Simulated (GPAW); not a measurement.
# LiTiO2 (R3m): the O K absorption edge, part 3 of 3

Aim: the dependence of the O K near-edge features of LiTiO2 (R3m) on volume.

GPAW 26.7.0; X-ray absorption from dipole matrix elements to empty bands, plane-wave PAW LDA.

So far. Step 4 (Spectrum with XCH, O atom 2): The total-energy difference is 535.02 eV. One term is added: -8.83 eV, since the hole is spin-paired here and a spin-polarised one costs that much less in the free atom (computed apart). The photon energy is then 526.19 eV. The functional leaves an error in such absolute values: in the free atom LDA prices this hole 4.1 eV below PBE (computed apart), and PBE is itself good to a few eV. Step 6 (Spectrum with XCH, O atom 2): Against the first run the r.m.s.

## Step 7: Reference energy of the supercell

Level of this step: plane-wave PAW DFT, LDA, self-consistent field (GPAW).

The cell changes for the next run, so it gets a reference energy of its own.

The cell differs from the one that the last finished run ended in (a 5.716 → 5.893 Å, b 5.716 → 5.893 Å, c 6.091 → 6.279 Å).

Contents of scf.py:

```python
import numpy as np
from ase import Atoms
from ase.parallel import parprint, paropen
from gpaw import GPAW, PW, FermiDirac, Mixer, MixerDif, setup_paths
from gpaw.test import gen
setup_paths.insert(0, '.')
gen('O', name='nch1s', xcname='LDA', corehole=(1, 0, 0), write_xml=True)
from gpaw.mpi import world
world.barrier()

atoms = Atoms('Ti4O8Li4',
    cell=[[-5.89262582, 0, 0],
     [2.94631291, -5.10316365, 0],
     [2.94631291, -1.70105455, 5.27783768]],
    scaled_positions=[[0.001256, 0.998744, 0.003768],
     [0.501256, 0.498744, 0.003768],
     [0.501256, 0.998744, 0.003768],
     [0.001256, 0.498744, 0.003768],
     [0.411449, 0.588551, 0.234347],
     [0.911449, 0.088551, 0.234347],
     [0.911449, 0.588551, 0.234347],
     [0.411449, 0.088551, 0.234347],
     [0.592647, 0.407353, 0.777941],
     [0.092647, 0.907353, 0.777941],
     [0.092647, 0.407353, 0.777941],
     [0.592647, 0.907353, 0.777941],
     [0.827982, 0.172018, 0.483946],
     [0.327982, 0.672018, 0.483946],
     [0.327982, 0.172018, 0.483946],
     [0.827982, 0.672018, 0.483946]],
    pbc=True)
atoms.calc = calc = GPAW(legacy_gpaw=True, mode=PW(500), xc='LDA', setups={4: 'nch1s'},
    kpts={'size': (4, 4, 4), 'gamma': True}, occupations=FermiDirac(0.1),
    charge=0, mixer=Mixer(0.1, 5, 50), maxiter=150,
    convergence={'density': 0.0001}, txt='scf.txt')
energy = atoms.get_potential_energy() + calc.get_reference_energy()
ef = calc.get_fermi_level()
out = dict(energy=energy, fermi=ef, forces=atoms.get_forces().tolist())
parprint(f'all-electron energy {energy:.4f} eV, Fermi level {ef:.4f} eV')
ev = np.array([[calc.get_eigenvalues(k, s) for k in range(len(calc.get_ibz_k_points()))] for s in range(calc.get_number_of_spins())])
out['homo'], out['lumo'], out['counts'] = ev[ev < ef].max(), ev[ev > ef].min(), sorted(set((ev < ef).sum((0, 2)).tolist()))
out['filled'] = (ev[:, 0] < ef).sum(1).tolist()
import json
with paropen('out.json', 'w') as f:
    json.dump(out, f)
```

On the command line:

```
> OMP_NUM_THREADS=1 mpirun -n 2 gpaw python scf.py
```

Numbers of over 12 decimals in the logs are rounded to 6 here.

The program printed:

```text
Input parameters:
  convergence: {density: 0.0001}
  kpts: {gamma: True,
         size: (4, 4, 4)}
  maxiter: 150
  mixer: {backend: pulay,
          beta: 0.1,
          method: separate,
          nmaxold: 5,
          weight: 50}
  mode: {ecut: 500.0,
         name: pw}
  occupations: {fixmagmom: False,
                name: fermi-dirac,
                width: 0.1}
  setups: {4: nch1s}

Initialize ...

[...]
<dir> UserWarning: Initial realspace grid (32,32,35) inconsistent with symmetries.
  warnings.warn(
<dir> UserWarning: Using symmetrized grid: (35,35,35).

  warnings.warn('Using symmetrized grid: ({},{},{}).\n'.format(*N_c))
<dir> UserWarning: Initial realspace grid (32,32,35) inconsistent with symmetries.
  warnings.warn(
<dir> UserWarning: Using symmetrized grid: (35,35,35).

  warnings.warn('Using symmetrized grid: ({},{},{}).\n'.format(*N_c))
all-electron energy -109841.8598 eV, Fermi level 7.1773 eV
[key lines of the parts left out:]
Converged after 19 iterations.
Dipole moment: (-4.462769, 2.576580, -2.374569) |e|*Ang
Free energy:   -124.473791
Fermi level: 7.17733
```

Run time: 2.8 min. Hardware: 2 MPI ranks of Arm Neoverse V1, shared host; peak memory 0.39 GiB.

Reference energy: -109841.860 eV with the cores included.

## Step 8: Spectrum with XCH, O atom 2

Shorter bonds are expected to push antibonding states and scattering resonances up, and longer ones down; the cell is scaled to test that.

Changed against the first core-hole run: volume scale from 1 to 1.03.

Contents of xas.py:

```python
import numpy as np
from ase import Atoms
from ase.parallel import parprint, paropen
from gpaw import GPAW, PW, FermiDirac, Mixer, MixerDif, setup_paths
from gpaw.test import gen
setup_paths.insert(0, '.')
gen('O', name='fch1s', xcname='LDA', corehole=(1, 0, 1), write_xml=True)
from gpaw.mpi import world
world.barrier()

atoms = Atoms('Ti4O8Li4',
    cell=[[-5.89262582, 0, 0],
     [2.94631291, -5.10316365, 0],
     [2.94631291, -1.70105455, 5.27783768]],
    scaled_positions=[[0.001256, 0.998744, 0.003768],
     [0.501256, 0.498744, 0.003768],
     [0.501256, 0.998744, 0.003768],
     [0.001256, 0.498744, 0.003768],
     [0.411449, 0.588551, 0.234347],
     [0.911449, 0.088551, 0.234347],
     [0.911449, 0.588551, 0.234347],
     [0.411449, 0.088551, 0.234347],
     [0.592647, 0.407353, 0.777941],
     [0.092647, 0.907353, 0.777941],
     [0.092647, 0.407353, 0.777941],
     [0.592647, 0.907353, 0.777941],
     [0.827982, 0.172018, 0.483946],
     [0.327982, 0.672018, 0.483946],
     [0.327982, 0.172018, 0.483946],
     [0.827982, 0.672018, 0.483946]],
    pbc=True)
atoms.calc = calc = GPAW(legacy_gpaw=True, mode=PW(500), xc='LDA', setups={4: 'fch1s'},
    kpts={'size': (4, 4, 4), 'gamma': True}, occupations=FermiDirac(0.1),
    charge=-1, mixer=Mixer(0.1, 5, 50), maxiter=150,
    convergence={'density': 0.0001}, txt='scf.txt')
energy = atoms.get_potential_energy() + calc.get_reference_energy()
ef = calc.get_fermi_level()
out = dict(energy=energy, fermi=ef, forces=atoms.get_forces().tolist())
parprint(f'all-electron energy {energy:.4f} eV, Fermi level {ef:.4f} eV')
ev = np.array([[calc.get_eigenvalues(k, s) for k in range(len(calc.get_ibz_k_points()))] for s in range(calc.get_number_of_spins())])
out['homo'], out['lumo'], out['counts'] = ev[ev < ef].max(), ev[ev > ef].min(), sorted(set((ev < ef).sum((0, 2)).tolist()))
out['filled'] = (ev[:, 0] < ef).sum(1).tolist()

from ase.units import Ha
from gpaw.xas import dipole_matrix_elements
nb = int(calc.get_number_of_electrons() / 2) + 117
top, nb = nb, nb + 8 + nb // 12
nscf = calc.fixed_density(kpts={'size': (5, 5, 5), 'gamma': True}, nbands=nb,
    convergence={'bands': top, 'eigenstates': 1e-5}, maxiter=60, txt='nscf.txt')
cell = atoms.cell.array
ops = [cell.T @ U.T @ np.linalg.inv(cell.T) for U in nscf.wfs.kd.symmetry.op_scc]
E = np.arange(-6, 34, 0.1)
fwhm = np.interp(E, [4, 25], [0.9, 3.5])
Y, X, zero, highest = 0, 0, 1e9, 1e9
for spin in range(nscf.get_number_of_spins()):
    wfs = nscf.wfs
    A = dipole_matrix_elements(wfs.setups[4])
    eps = np.zeros((wfs.kd.nibzkpts, nb))
    d = np.zeros((3, A.shape[1], wfs.kd.nibzkpts, nb), complex)
    for kpt in wfs.kpt_u:
        if kpt.s == spin and 4 in kpt.P_ani:
            eps[kpt.k] = kpt.eps_n * Ha
            d[:, :, kpt.k] = (kpt.weight * wfs.nspins / 2) ** 0.5 * np.inner(A, kpt.P_ani[4])
    world.sum(eps)
    world.sum(d)
    T = np.einsum('amkn,bmkn->abkn', d, d.conj()).real
    T = sum(np.einsum('ai,ijkn,bj->abkn', R, T, R) for R in ops) / len(ops)
    empty = eps > ef
    zero, highest = min(zero, eps[empty].min()), min(highest, eps[:, top - 1].min())
    lines = [(eps, T, empty)] if spin == 0 else lines + [(eps, T, empty)]
for eps, T, empty in lines:
    f = np.einsum('aakn->akn', T).reshape(3, -1)
    x = eps.ravel() - zero
    w = np.interp(x, E, fwhm) / 2.35482
    g = np.exp(-0.5 * ((E[:, None] - x) / w) ** 2) / (w * (2 * np.pi) ** 0.5)
    Y = Y + (f * empty.ravel()) @ g.T
    X = X + (f * ~empty.ravel()) @ g.T
out.update(E=E.round(2).tolist(), xas=Y.tolist(), xes=X.tolist(), zero=zero, valid=highest - zero, nk=len(eps), nb=nb)
for i in range(0, len(E), 10):
    parprint(f'{E[i]:7.2f}', *(f'{v:10.3e}' for v in Y[:, i]))
import json
with paropen('out.json', 'w') as f:
    json.dump(out, f)
```

On the command line:

```
> OMP_NUM_THREADS=1 mpirun -n 2 gpaw python xas.py
```

The program printed:

```text
Input parameters:
  charge: -1
  convergence: {density: 0.0001}
  kpts: {gamma: True,
         size: (4, 4, 4)}
  maxiter: 150
  mixer: {backend: pulay,
          beta: 0.1,
          method: separate,
          nmaxold: 5,
          weight: 50}
  mode: {ecut: 500.0,
         name: pw}
  occupations: {fixmagmom: False,
                name: fermi-dirac,
                width: 0.1}
  setups: {4: fch1s}

Initialize ...

[...]
warnings.warn('Using symmetrized grid: ({},{},{}).\n'.format(*N_c))
<dir> UserWarning: Initial realspace grid (32,32,35) inconsistent with symmetries.
  warnings.warn(
<dir> UserWarning: Using symmetrized grid: (35,35,35).

  warnings.warn('Using symmetrized grid: ({},{},{}).\n'.format(*N_c))
all-electron energy -109306.9158 eV, Fermi level 7.5520 eV
[...]
32.00  9.361e-05  9.361e-05  8.228e-05
  33.00  6.788e-05  6.788e-05  7.925e-05
[key lines of the parts left out:]
Converged after 22 iterations.
Dipole moment: (-4.561443, 2.633548, -2.719763) |e|*Ang
Free energy:   -140.179849
Fermi level: 7.55198
```

Wall time 11 min (2 MPI ranks); peak memory 0.76 GiB; 22 min of CPU time.

| E (eV) | first run | this run |
| --- | --- | --- |
| -2.0 | 0.00 | 0.00 |
| -1.0 | 0.01 | 0.01 |
| 0.0 | 0.55 | 0.57 |
| 1.0 | 1.13 | 1.15 |
| 2.0 | 1.01 | 1.10 |
| 3.0 | 1.91 | 1.75 |
| 4.0 | 0.58 | 0.59 |
| 5.0 | 1.65 | 1.67 |
| 6.0 | 0.71 | 0.71 |
| 7.0 | 1.12 | 1.27 |
| 8.0 | 1.41 | 1.35 |
| 9.0 | 1.35 | 1.39 |
| 10.0 | 1.65 | 1.80 |
| 11.0 | 2.06 | 2.11 |
| 12.0 | 1.63 | 1.49 |
| 13.0 | 1.00 | 0.77 |
| 14.0 | 0.43 | 0.33 |
| 15.0 | 0.22 | 0.21 |
| 16.0 | 0.23 | 0.29 |
| 17.0 | 0.38 | 0.44 |
| 18.0 | 0.47 | 0.47 |
| 19.0 | 0.44 | 0.42 |
| 20.0 | 0.43 | 0.44 |
| 21.0 | 0.48 | 0.51 |
| 22.0 | 0.54 | 0.56 |
| 23.0 | 0.57 | 0.59 |
| 24.0 | 0.58 | 0.60 |
| 25.0 | 0.59 | 0.62 |
| 26.0 | 0.64 | 0.70 |
| 27.0 | 0.76 | 0.90 |
| 28.0 | 1.03 | 1.23 |
| 29.0 | 1.38 | 1.56 |
| 30.0 | 1.65 | 1.72 |
| 31.0 | 1.70 | 1.65 |
| 32.0 | 1.56 | 1.43 |

Against the first run the r.m.s. difference is 9 %. The highest intensity below 16 eV goes from 11.0 eV (2.06) to 10.8 eV (2.14).

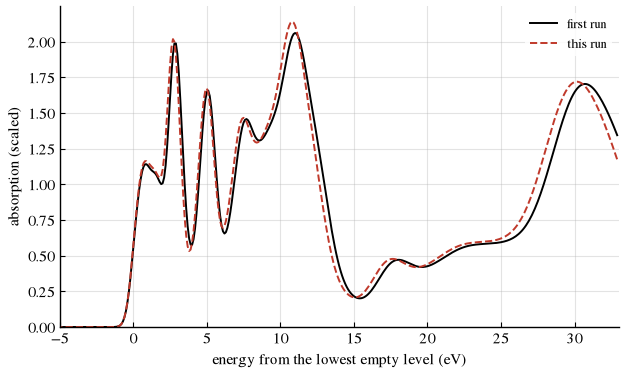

The effect of the change (volume scale from 1 to 1.03).

The photon energy of the zero moves by -0.08 eV.

## Step 9: Reference energy of the supercell

The cell changes for the next run, so it gets a reference energy of its own.

The cell differs from the one that the last finished run ended in (a 5.893 → 6.005 Å, b 5.893 → 6.005 Å, c 6.279 → 6.399 Å).

Edit scf.py of step 7 so:

```diff
@@ -11,5 +11,5 @@
 atoms = Atoms('Ti4O8Li4',
-    cell=[[-5.89262582, 0, 0],
-     [2.94631291, -5.10316365, 0],
-     [2.94631291, -1.70105455, 5.27783768]],
+    cell=[[-6.00489321, 0, 0],
+     [3.00244661, -5.20039007, 0],
+     [3.00244661, -1.73346336, 5.37839201]],
     scaled_positions=[[0.001256, 0.998744, 0.003768],
```

On the command line:

```
> OMP_NUM_THREADS=1 mpirun -n 2 gpaw python scf.py
```

The program printed:

```text
Input parameters:
  convergence: {density: 0.0001}
  kpts: {gamma: True,
         size: (4, 4, 4)}
  maxiter: 150
  mixer: {backend: pulay,
          beta: 0.1,
          method: separate,
          nmaxold: 5,
          weight: 50}
  mode: {ecut: 500.0,
         name: pw}
  occupations: {fixmagmom: False,
                name: fermi-dirac,
                width: 0.1}
  setups: {4: nch1s}

Initialize ...

[...]
2s(2) :    -0.872866     1.079797
*s    :     0.127134
2p(4) :    -0.337925     0.876472
*p    :     0.662075
*d    :     0.000000
--------------------------------

Diagonalizing with gridspacing h=0.050

state   all-electron     PAW
-------------------------------
2s:      -0.872866    -0.873954
2p:      -0.337925    -0.341740
*d:                    0.050276
*f:                    0.077289
-------------------------------
all-electron energy -109840.7531 eV, Fermi level 6.5497 eV
[key lines of the parts left out:]
Converged after 23 iterations.
Dipole moment: (-4.564537, 2.635337, -2.485646) |e|*Ang
Free energy:   -123.377022
Fermi level: 6.54974
```

It took 3.5 min on 2 MPI ranks; peak memory 0.42 GiB.

Reference energy: -109840.753 eV with the cores included.

## Step 10: Spectrum with XCH, O atom 2

Shorter bonds are expected to push antibonding states and scattering resonances up, and longer ones down; the cell is scaled to test that.

Changed against the first core-hole run: volume scale from 1 to 1.09.

Edit xas.py of step 8 so:

```diff
@@ -11,5 +11,5 @@
 atoms = Atoms('Ti4O8Li4',
-    cell=[[-5.89262582, 0, 0],
-     [2.94631291, -5.10316365, 0],
-     [2.94631291, -1.70105455, 5.27783768]],
+    cell=[[-6.00489321, 0, 0],
+     [3.00244661, -5.20039007, 0],
+     [3.00244661, -1.73346336, 5.37839201]],
     scaled_positions=[[0.001256, 0.998744, 0.003768],
@@ -45,3 +45,3 @@
 from gpaw.xas import dipole_matrix_elements
-nb = int(calc.get_number_of_electrons() / 2) + 117
+nb = int(calc.get_number_of_electrons() / 2) + 123
 top, nb = nb, nb + 8 + nb // 12
```

On the command line:

```
> OMP_NUM_THREADS=1 mpirun -n 2 gpaw python xas.py
```

The program printed:

```text
Input parameters:
  charge: -1
  convergence: {density: 0.0001}
  kpts: {gamma: True,
         size: (4, 4, 4)}
  maxiter: 150
  mixer: {backend: pulay,
          beta: 0.1,
          method: separate,
          nmaxold: 5,
          weight: 50}
  mode: {ecut: 500.0,
         name: pw}
  occupations: {fixmagmom: False,
                name: fermi-dirac,
                width: 0.1}
  setups: {4: fch1s}

Initialize ...

[...]
*p    :    -0.067100
*d    :     0.000000
--------------------------------

Diagonalizing with gridspacing h=0.050

state   all-electron     PAW
-------------------------------
2s:      -1.594915    -1.596334
2p:      -1.067100    -1.073375
*d:                   -0.060686
*f:                   -0.013559
-------------------------------
all-electron energy -109305.9657 eV, Fermi level 6.9165 eV
[...]
32.00  6.330e-05  6.330e-05  7.875e-05
  33.00  4.049e-05  4.049e-05  6.547e-05
[key lines of the parts left out:]
Converged after 24 iterations.
Dipole moment: (-4.665038, 2.693360, -2.846266) |e|*Ang
Free energy:   -139.242154
Fermi level: 6.91647
```

It took 16 min on 2 MPI ranks; peak memory 1.1 GiB; 32 min of CPU time.

| E (eV) | first run | this run |
| --- | --- | --- |
| -2.0 | 0.00 | 0.00 |
| -1.0 | 0.01 | 0.01 |
| 0.0 | 0.55 | 0.62 |
| 1.0 | 1.13 | 1.20 |
| 2.0 | 1.01 | 1.41 |
| 3.0 | 1.91 | 1.26 |
| 4.0 | 0.58 | 0.74 |
| 5.0 | 1.65 | 1.64 |
| 6.0 | 0.71 | 0.79 |
| 7.0 | 1.12 | 1.46 |
| 8.0 | 1.41 | 1.27 |
| 9.0 | 1.35 | 1.50 |
| 10.0 | 1.65 | 2.16 |
| 11.0 | 2.06 | 2.01 |
| 12.0 | 1.63 | 1.07 |
| 13.0 | 1.00 | 0.46 |
| 14.0 | 0.43 | 0.25 |
| 15.0 | 0.22 | 0.25 |
| 16.0 | 0.23 | 0.41 |
| 17.0 | 0.38 | 0.49 |
| 18.0 | 0.47 | 0.43 |
| 19.0 | 0.44 | 0.42 |
| 20.0 | 0.43 | 0.48 |
| 21.0 | 0.48 | 0.56 |
| 22.0 | 0.54 | 0.60 |
| 23.0 | 0.57 | 0.62 |
| 24.0 | 0.58 | 0.65 |
| 25.0 | 0.59 | 0.72 |
| 26.0 | 0.64 | 0.92 |
| 27.0 | 0.76 | 1.25 |
| 28.0 | 1.03 | 1.58 |
| 29.0 | 1.38 | 1.74 |
| 30.0 | 1.65 | 1.66 |
| 31.0 | 1.70 | 1.42 |
| 32.0 | 1.56 | 1.11 |

The scaled spectrum changes by 26 % r.m.s. A shift of -0.4 eV leaves 14 %. The highest intensity below 16 eV goes from 11.0 eV (2.06) to 10.4 eV (2.30).

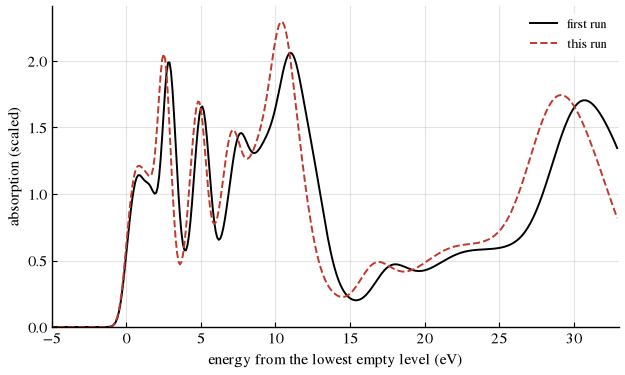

The effect of the change (volume scale from 1 to 1.09).

The photon energy of the zero moves by -0.23 eV.

## Step 11: The volumes side by side

| volume | nearest distance (Å) | shift of the zero (eV) | maximum 1 (eV above own zero) | maximum 2 (eV above own zero) | maximum 3 (eV above own zero) | maximum 4 (eV above own zero) |
| --- | --- | --- | --- | --- | --- | --- |
| 0.94 | 2.029 | +0.16 | 3.1 | 5.3 | 8.1 | 11.4 |
| 1 | 2.071 | +0.00 | 2.9 | 5.1 | 7.7 | 11.0 |
| 1.03 | 2.092 | -0.08 | 2.7 | 5.0 | 7.5 | 10.8 |
| 1.09 | 2.131 | -0.23 | 2.5 | 4.8 | 7.2 | 10.4 |

The curves, each shifted by its zero's change so that they share one photon-energy axis, counted from the zero at V × 1:

| E (eV) | V × 0.94 | V × 1 | V × 1.03 | V × 1.09 |
| --- | --- | --- | --- | --- |
| -2.0 | 0.00 | 0.00 | 0.00 | 0.00 |
| -1.0 | 0.00 | 0.01 | 0.01 | 0.03 |
| 0.0 | 0.36 | 0.55 | 0.66 | 0.89 |
| 1.0 | 1.10 | 1.13 | 1.14 | 1.17 |
| 2.0 | 1.00 | 1.01 | 1.17 | 1.79 |
| 3.0 | 1.68 | 1.91 | 1.60 | 0.78 |
| 4.0 | 0.96 | 0.58 | 0.65 | 1.06 |
| 5.0 | 1.25 | 1.65 | 1.65 | 1.38 |
| 6.0 | 1.08 | 0.71 | 0.70 | 0.90 |
| 7.0 | 0.70 | 1.12 | 1.32 | 1.48 |
| 8.0 | 1.39 | 1.41 | 1.33 | 1.27 |
| 9.0 | 1.34 | 1.35 | 1.40 | 1.62 |
| 10.0 | 1.44 | 1.65 | 1.85 | 2.27 |
| 11.0 | 1.77 | 2.06 | 2.09 | 1.79 |
| 12.0 | 1.83 | 1.63 | 1.43 | 0.88 |
| 13.0 | 1.41 | 1.00 | 0.73 | 0.38 |
| 14.0 | 0.91 | 0.43 | 0.31 | 0.23 |
| 15.0 | 0.39 | 0.22 | 0.21 | 0.28 |
| 16.0 | 0.20 | 0.23 | 0.30 | 0.44 |
| 17.0 | 0.23 | 0.38 | 0.45 | 0.48 |
| 18.0 | 0.38 | 0.47 | 0.47 | 0.42 |
| 19.0 | 0.46 | 0.44 | 0.42 | 0.43 |
| 20.0 | 0.43 | 0.43 | 0.44 | 0.50 |
| 21.0 | 0.43 | 0.48 | 0.51 | 0.57 |
| 22.0 | 0.48 | 0.54 | 0.57 | 0.61 |
| 23.0 | 0.53 | 0.57 | 0.59 | 0.63 |
| 24.0 | 0.55 | 0.58 | 0.60 | 0.66 |
| 25.0 | 0.56 | 0.59 | 0.62 | 0.75 |
| 26.0 | 0.57 | 0.64 | 0.71 | 0.98 |
| 27.0 | 0.60 | 0.76 | 0.92 | 1.33 |
| 28.0 | 0.69 | 1.03 | 1.26 | 1.64 |
| 29.0 | 0.91 | 1.38 | 1.58 | 1.74 |
| 30.0 | 1.24 | 1.65 | 1.72 | 1.62 |
| 31.0 | 1.55 | 1.70 | 1.64 | 1.35 |
| 32.0 | 1.67 | 1.56 | 1.41 | 1.03 |

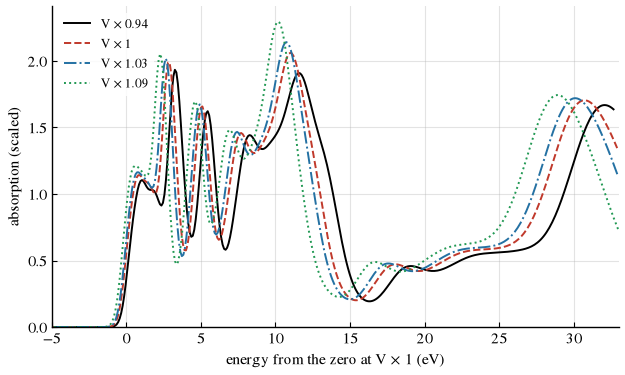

The edge at each volume, on one photon-energy scale.

## Step 12: Summary of results

| Quantity | Value |
| --- | --- |
| absorber and edge | O K, atom 2 of the ground-state input (counted from 1) |
| surroundings | 3 Ti at 2.07 Å and 3 Li at 2.13 Å (octahedral, site symmetry 3m) |
| highest intensity below 16 eV | 11.0 eV above the zero, height 2.06 |
| photon energy of the zero, with the added terms | 526.2 eV (raw 535.0 eV; LDA puts this hole about 4 eV below PBE, itself good to a few eV) |

From V × 0.94 to V × 1.09 the nearest distance grows by 0.103 Å and the zero moves by -0.39 eV. Above their own zero, the maxima move from 3.1 to 2.5 eV, from 5.3 to 4.8 eV, from 8.1 to 7.2 eV and from 11.4 to 10.4 eV. The O K edge of atom 2, with 3 Ti at 2.07 Å and 3 Li at 2.13 Å (octahedral, site symmetry 3m), has its highest intensity of the first 16 eV at 11.0 eV above the zero, near 537 eV in photon energy (LDA puts this hole about 4 eV below PBE, itself good to a few eV), 2.1 times the mean level of the first 20 eV (Gaussian full width 0.9 eV up to 4 eV, rising linearly to 3.5 eV at 25 eV). At the O K edge of atom 2 polarisation matters most near 1.7 eV, where the curves differ by 0.9 on this scale. The primitive cell holds an odd number of electrons, so a spin-paired run has to come out metallic; that is right for a metal, but some such compounds are magnetic or distorted insulators. The crystal has 2 inequivalent O sites and not all are shown here, while a measurement adds them all. The holes are only 5.8 Å apart, so the shape is probably not converged with cell size; no larger cell was run here. The mesh is coarse (0.26 Å⁻¹ between points), so small maxima may be mesh ripples. The structure is a computed Materials Project entry and may be a hypothetical form.

[Banner, clock and machine lines of the logs are left out without a mark of their own.]

[Logs are printed without paths, hosts, clocks, repeated set-up lines and the standing remarks that a program may print on its own settings, such as how far it seeks lower states.]

[Hosts, paths, dates, database ids (printed as entryN), source tags and the programs' standing remarks are cut or masked in the printed files.]

[Lists of maxima count a maximum above −3 eV only where it reaches 4 % of the highest in the window and stands out from its surroundings by 2 % of it (1.5 % where it reaches 55 %); shoulders and weaker maxima are passed over, and of the rest the first, up to two pre-edge ones and the few strongest are named.]
